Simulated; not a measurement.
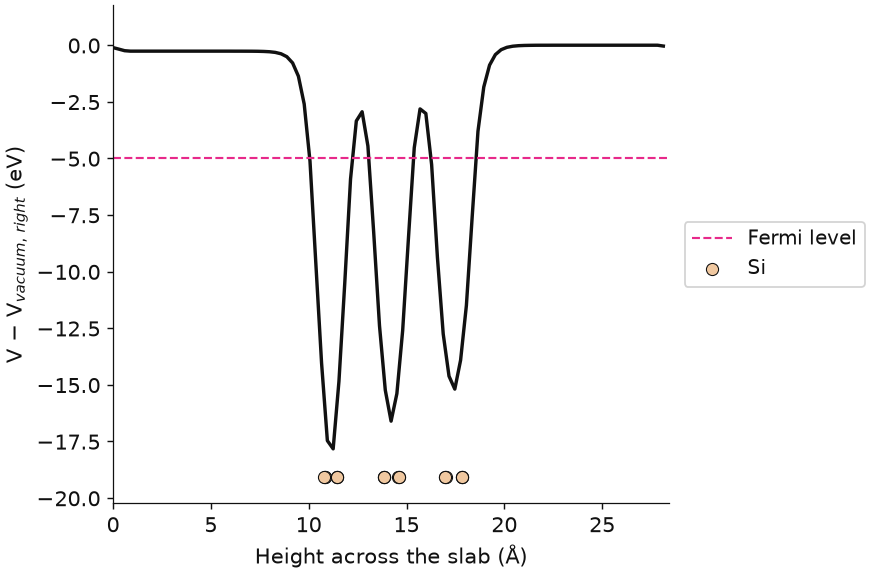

Plane-averaged electrostatic potential energy of an electron across the slab; circles at the bottom mark the heights of the atoms.

Calculation on Si (slab), 18 atoms in the cell.

Computed with an electronic-structure code: DFT PBE, scalar-relativistic, plane waves, PAW, no spin polarisation, 9×4×1 k mesh.

Read off the work function of each face.

The work function is 4.97 eV at the right face and 4.71 eV at the left.

Do the two faces differ, and what does that say about the slab's dipole?

The vacuum levels differ by 0.26 eV, so the slab carries a dipole along its normal.

The atoms aren't at rest in this cell (largest force 1.0 eV/Å), so the relaxed material can differ.

Run time: the PBE single point behind this (18 atoms in its input) needed 39 s of wall time on 4 threads of Arm Neoverse V1, with a peak memory of 1.9 GiB. The host was shared with other jobs. The program was a development build.
